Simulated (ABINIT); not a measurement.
# Bands of SrHfO₃ along high-symmetry lines

SrHfO₃, tetragonal, space group P4mm (No. 99); a = 4.138 Å and c = 4.147 Å. These bands were calculated in ABINIT with the LDA functional (a plane-wave cutoff of 980 eV). Dots are the computed points. Zero is the top of the valence band.

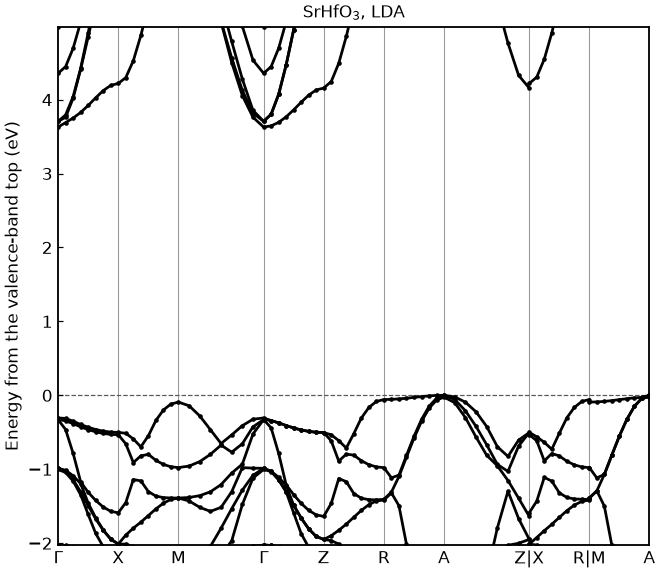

Along this path the valence-band top lies at A and the conduction-band bottom at Γ. That makes an indirect gap of 3.63 eV. Vertical transitions start at 3.93 eV, at Γ. Gaps from LDA tend to fall short of measured ones, often by a third or more. Spin–orbit coupling is left out; with Hf in the crystal it would split and shift some of these bands, gaps included. Whether SrHfO₃ takes this structure at room conditions isn't tested here.

| point | highest filled (eV) | lowest empty (eV) | difference (eV) |
| --- | --- | --- | --- |
| Γ | −0.31 | 3.63 | 3.93 |
| X | −0.50 | 4.22 | 4.72 |
| M | −0.09 | 6.31 | 6.40 |
| Z | −0.50 | 4.16 | 4.66 |
| R | −0.06 | 6.32 | 6.38 |
| A | 0.00 | 6.14 | 6.14 |

Some of these levels lie outside the frame of the plot.

Wall times in the study that this comes from, which may hold more runs than are used here (ABINIT, LDA, SrHfO3, 5 atoms, cutoff 36 Ha), all on 4 MPI ranks of Arm Neoverse V2, shared host:

| run | k-mesh | wall time |
| --- | --- | --- |
| SCF | 6×6×6 | 65 s |
| bands | – | 72 s |

Each time is that of one step. Some steps read the files of earlier runs, which need not all be listed here.
